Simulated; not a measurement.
# Phonons of Al

Aluminum (Al), cubic, space group Fm3̄m (No. 225), with a = 3.982 Å. The phonons were computed with LDA from force constants that density-functional perturbation theory gave on 4 × 4 × 4 wavevectors (a plane-wave cutoff of 420 eV and 20 × 20 × 20 k-points), at the computed lattice constants. The density of states beside it is slightly smoothed.

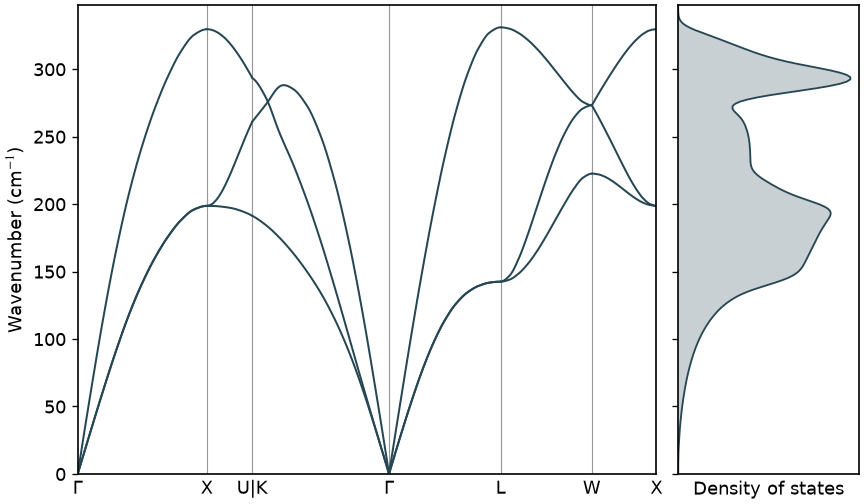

One atom in the primitive cell leaves just the three acoustic branches. On the lines shown the spectrum ends at 331 cm⁻¹, at L. With these modes the heat capacity at 300 K is 91 % of the Dulong–Petit value.

| point | frequencies (cm⁻¹) |
| --- | --- |
| Γ | 0.0 (3×) |
| X | 199 (2×), 330 |
| U, K | 191, 261, 294 |
| L | 142 (2×), 331 |
| W | 223, 273 (2×) |

Measured cost: 27 s on 8 threads of Arm Neoverse V1, shared host (DFPT phonons, LDA, Al, 1 atom, k-mesh 20×20×20, cutoff 420 eV, q-mesh 4×4×4).
